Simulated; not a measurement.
# YTl: single-point calculation

The run: single-point calculation of YTl (Amm2, 2 atoms in the cell). Method and program: DFT r2SCAN, scalar-relativistic, plane waves, PAW, no spin polarisation.

The structure derives from an entry of the Crystallography Open Database. It belongs to a series of runs on one base structure; here: all Y atoms moved +0.113 Å, as atom 1 along Cartesian [1 -1 0]. Figures and captions count atoms from 1; the log counts them from 0 in places.

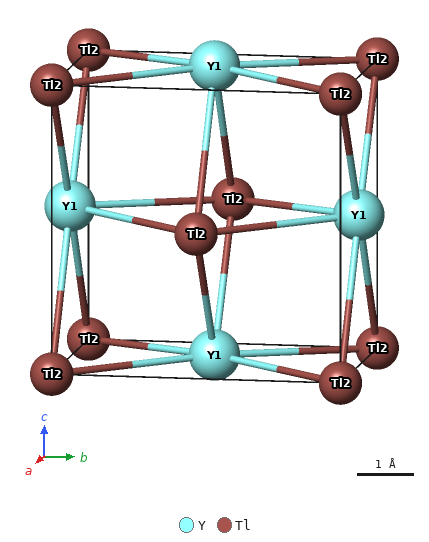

The input geometry (ball-and-stick view of the cell 2 times as large as that of the calculation, set on its symmetry axes, seen slightly off an axis; atoms are numbered from 1 in the order of the input). An atom can appear more than once, as a periodic image.

The input
```yaml
crystal:
  lattice:
    - [3.751, 0.0, 0.0]
    - [0.0, 3.751, 0.0]
    - [0.0, 0.0, 3.751]
  atoms:
    - { symbol: "Y", position: [0.5212075481, 0.4787924519, 0.5] }
    - { symbol: Tl, position: [0.0, 0.0, 0.0] }
basis:
  ecutwfc: 500
kpoints:
  mp_grid: { grid: [12, 12, 12] }
hamiltonian:
  xc: r2scan
scf:
  occupations: { method: gaussian, width: 0.15 }
output:
  forces: true
  stress: true
  eigenvalues: true
```

Launch command:
```bash
dft run input.yaml --threads 1 --pin off --max-ram 2560MiB --backend cpu --events-out ev --progress --plain --runs-dir out
```

Output
```
Engine: dft, aarch64-unknown-linux-gnu
Pseudopotentials: kind: paw
Pseudopotential: Y, paw, valence charge 11, recommended cutoff 500 eV (meta_gga), Y.paw
Pseudopotential: Tl, paw, valence charge 13, recommended cutoff 500 eV (meta_gga), Tl.paw
Functional definition: r2SCAN
  parameter k0 = 0.174
  parameter k1 = 0.065
  parameter a1 = 4.9479
  exchange = r2scan_x(k0 = k0, k1 = k1, a1 = a1)
  correlation = r2scan_c
Crystal: 2 atoms, lattice volume = 52.777 Å³
Basis set: ecut = 500 eV, 1357 PW (Γ), exchange–correlation on 120×120×120 points (64 copies of the dense FFT grid, shifted against one another)
Bands: 16, of which v1, the nominal top of the filled ones, is band 12 counted from 1 (11 counted from 0)
Symmetry: 4 space group operations
Space group: Amm2 (ITA 38), of the structure as read, at distance tolerance 3.8e-5 Å
k-points: 301 of 1728 (time reversal used)
Non-local potential: Y, projectors of the file, l = 0: 3, l = 1: 2, l = 2: 2, l = 3: 1
Non-local potential: Tl, projectors of the file, l = 0: 2, l = 1: 2, l = 2: 2, l = 3: 1
PAW form: soft (Blöchl's): semilocal exchange-correlation on the pseudo side does not see the compensation charge
PAW frozen core: Y, regenerated for the run's functional (the file was generated under x = pbe(κ = 0.804, μ = 0.2195149727645171), c = pbe(β = 0.06672455060314922))
PAW frozen core: Tl, regenerated for the run's functional (the file was generated under x = pbe(κ = 0.804, μ = 0.2195149727645171), c = pbe(β = 0.06672455060314922))
PAW one-centre angular grid: Y, 590 points (default); XC on 160 Gauss nodes
PAW one-centre angular grid: Tl, 590 points (default); XC on 160 Gauss nodes
Initial density: superposition of atomic densities (neutral atoms: chi_scale 0, normalization atom), corrected by the library's trained network
Initial wavefunctions: pseudopotential atomic-orbital guess
Functional: x = r2scan, c = r2scan; τ floored in thin density (d = 2e-4 eV/Å³)
SCF iter   1: F=—  HF=-15319.209755 eV  |F-HF|=—  |Δ(HF+E_count)|=         —  Δρ=7.53e-3  dr2=3.30e-2  dr2_τ=1.81e-2  ethr=1.77e-3  ⟨swp⟩=5.0  Hψ=22019  notcnv=0
preconditioner: auto → Kerker (q_TF=auto, 2.393 Å⁻¹)  [metal: Δε(μ)=0.004 eV  Ē_g=11.358 eV  σ=0.150 eV  W_gap=0.01  n_scr=18 (ndim 8)  ℏωp=20.4 eV  f_vac=0.000  D(μ)=1.29/eV (n_scr^D=6)]
SCF iter   2: F=—  HF=-15319.241492 eV  |F-HF|=—  |Δ(HF+E_count)|=   3.17e-2  Δρ=3.81e-3  dr2=1.14e-2  dr2_τ=4.20e-4  ethr=1.37e-4  ⟨swp⟩=2.5  Hψ=10826  notcnv=0
SCF iter   3: F=—  HF=-15319.239833 eV  |F-HF|=—  |Δ(HF+E_count)|=   1.66e-3  Δρ=8.48e-4  dr2=7.15e-4  dr2_τ=5.44e-5  ethr=4.76e-5  ⟨swp⟩=2.0  Hψ=7151  notcnv=0
SCF iter   4: F=—  HF=-15319.239921 eV  |F-HF|=—  |Δ(HF+E_count)|=   8.74e-5  Δρ=2.74e-4  dr2=6.97e-5  dr2_τ=4.44e-7  ethr=2.98e-6  ⟨swp⟩=2.6  Hψ=7197  notcnv=0
SCF iter   5: F=—  HF=-15319.239932 eV  |F-HF|=—  |Δ(HF+E_count)|=   1.18e-5  Δρ=3.40e-5  dr2=3.23e-7  dr2_τ=1.57e-7  ethr=2.90e-7  ⟨swp⟩=2.8  Hψ=7612  notcnv=0
SCF iter   6: F=—  HF=-15319.239933 eV  |F-HF|=—  |Δ(HF+E_count)|=   8.12e-7  Δρ=1.54e-5  dr2=1.97e-7  dr2_τ=6.29e-9  ethr=4.17e-10  ⟨swp⟩=5.7  Hψ=21903  notcnv=0
SCF iter   7: F=-15319.239933 eV  HF=-15319.239933 eV  |F-HF|=4.83e-9  |Δ(HF+E_count)|=   1.19e-7  Δρ=3.91e-6  dr2=9.49e-9  dr2_τ=3.56e-10  ethr=4.17e-10  ⟨swp⟩=3.0  Hψ=18626  notcnv=0
SCF 1 converged in 7 iterations: F = -15319.239933 eV  dr2 = 9.49e-9
  greatest PAW one-centre occupation: 0.996 electrons in one spin orbital (limit 2), on the Y atom at site 0 (counted from 0), in its partial waves of l = 0
```

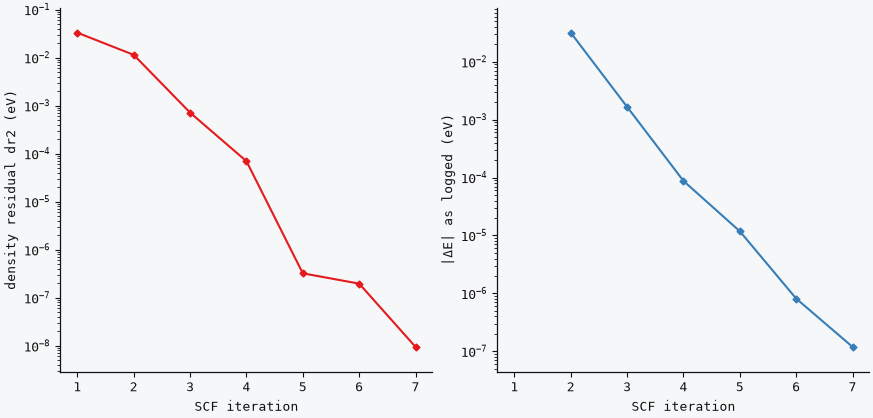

Convergence of the self-consistent field: density residual dr2 and size of the energy change against the SCF iteration. The residual falls at every step.

```
SCF converged after 7 iterations
Free energy (F): -15319.239933 eV
Harris-Foulkes:  -15319.239933 eV  (|F-HF|=4.83e-9)
Internal energy: -15319.225561 eV  (E = F + TS)
E sigma→0 (E₀):  -15319.232747 eV
Entropy (-TS):   -0.014372 eV (-7.186 meV/atom)
Fermi energy:    12.185453 eV
--- Per-component energies (eV) ---
  E_band       = -84.548704
  E_kinetic    = 642.310579
  E_local      = -1369.917010  (includes V_loc(G=0)·N_el)
  E_nonlocal   = 365.794043
  E_hartree    = 482.677729
  E_xc         = -386.847537
  E_vxc        = -379.917321  (∫ρ·V_xc dr)
  E_paw        = -13035.586067  (= ΣΔE_a)
  E_vpaw       = -332.650207  (= ΣTr[D̂ρ^β])
  E_aug_tail   = 0.000020  (compensation charges beyond the density's cutoff)
  E_vtau       = 24.475219  (kinetic-family band-sum trace: ∫τ·v_τ [+ j·A + Jᵃ·Aᵃ] dr)
  E_ewald      = -2018.543126
  E_core_change = 0.885808  (= ΣΔE_core)
  E_smearing   = -0.014372  (= −TS)
  E_closure    = -0.000000  (closes the sum)
  Σ components = -15319.239933   (vs F -15319.239933, Δ=0.00e0)
--- Forces (eV/Å), atoms counted from 1 ---
  atom   1  Y     -0.19977113     0.19977113     0.00000000
  atom   2  Tl     0.19978711    -0.19978711     0.00000000
  max |Σ_I F_I| component: 1.60e-5 eV/Å
--- Stress (GPa, compression-positive) ---
        1.710719      -0.188888       0.000000
       -0.188888       1.710719       0.000000
        0.000000       0.000000       1.787009
  P = ⅓ Tr σ = 1.7361 GPa (17.361 kbar)
--- Band table (eV; the first three rows and the last of 301) ---
  k-point 0: bands = ["-32.5740", "-11.8314", "-11.8294", "-11.8270", "-0.1559", "-0.1538", "0.1115", "0.1184", "0.1197", "2.5829", "12.0321", "12.0569", "15.2936", "15.3179", "15.3885", "15.9235"]
  k-point 1: bands = ["-32.5731", "-11.8455", "-11.8303", "-11.8259", "-0.1508", "-0.1352", "0.1071", "0.1152", "0.1199", "2.6749", "11.9343", "12.0438", "14.7847", "14.8401", "14.9388", "15.9082"]
  k-point 2: bands = ["-32.5705", "-11.8891", "-11.8275", "-11.8231", "-0.1427", "-0.0794", "0.0956", "0.1030", "0.1235", "2.9467", "11.3772", "12.0770", "14.1501", "14.1842", "14.5798", "15.8927"]
  k-point 300: bands = ["-32.5341", "-12.0014", "-11.9997", "-11.9969", "-0.0434", "-0.0399", "-0.0392", "0.3642", "0.3645", "7.6011", "9.4377", "9.4428", "9.4928", "16.5925", "16.6018", "16.6347"]
```

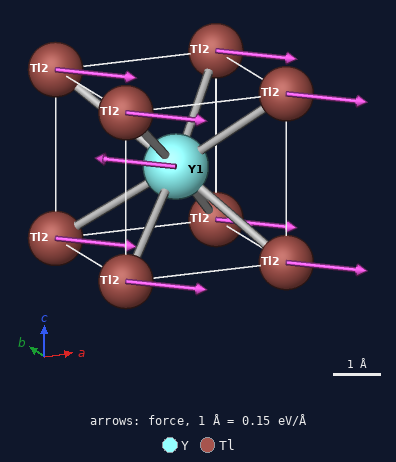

Forces on the atoms as pink arrows (ball-and-stick view of the cell of the calculation, seen slightly off an axis; atoms are numbered from 1 in the order of the input). The largest act on Tl2 (0.28 eV/Å); Y1 (0.28 eV/Å). The geometry is not a stationary point of this energy.

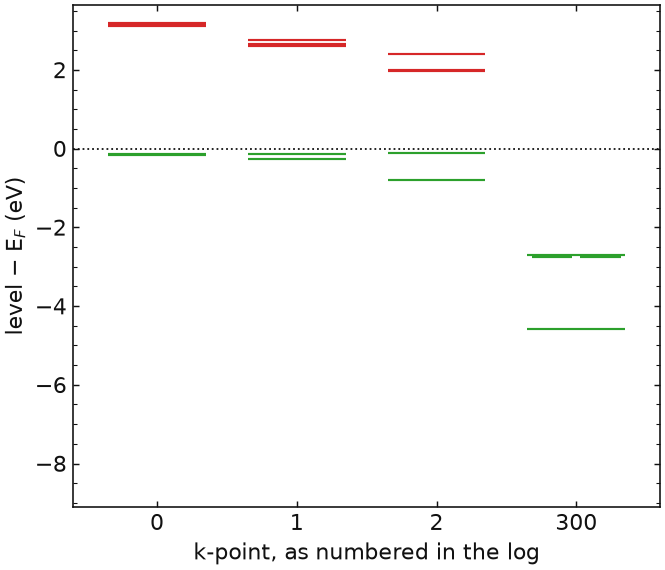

Kohn–Sham levels near the Fermi level (dotted) at the few k-points that the log prints; levels within 0.02 eV of each other stand side by side. The system is metallic on the full mesh.

Summary

```json
{"quantity": "outcome", "value": "converged"}
{"quantity": "space group (tolerance 0.01 Å)", "value": "Amm2 (38)"}
{"quantity": "electrons treated", "value": "24"}
{"quantity": "free energy", "value": "−15319.2399 eV"}
{"quantity": "Fermi energy", "value": "12.185 eV"}
{"quantity": "gap on the k-point mesh", "value": "none (metallic)"}
{"quantity": "pressure", "value": "1.74 GPa"}
{"quantity": "largest force (length of the vector)", "value": "0.283 eV/Å"}
{"quantity": "hardware", "value": "1 thread of Arm Neoverse V1, 24 GiB of memory available, shared host"}
{"quantity": "wall time", "value": "68 s"}
{"quantity": "peak memory", "value": "0.71 GiB"}
```

Remarks

Spin–orbit coupling is left out, which matters for Tl.
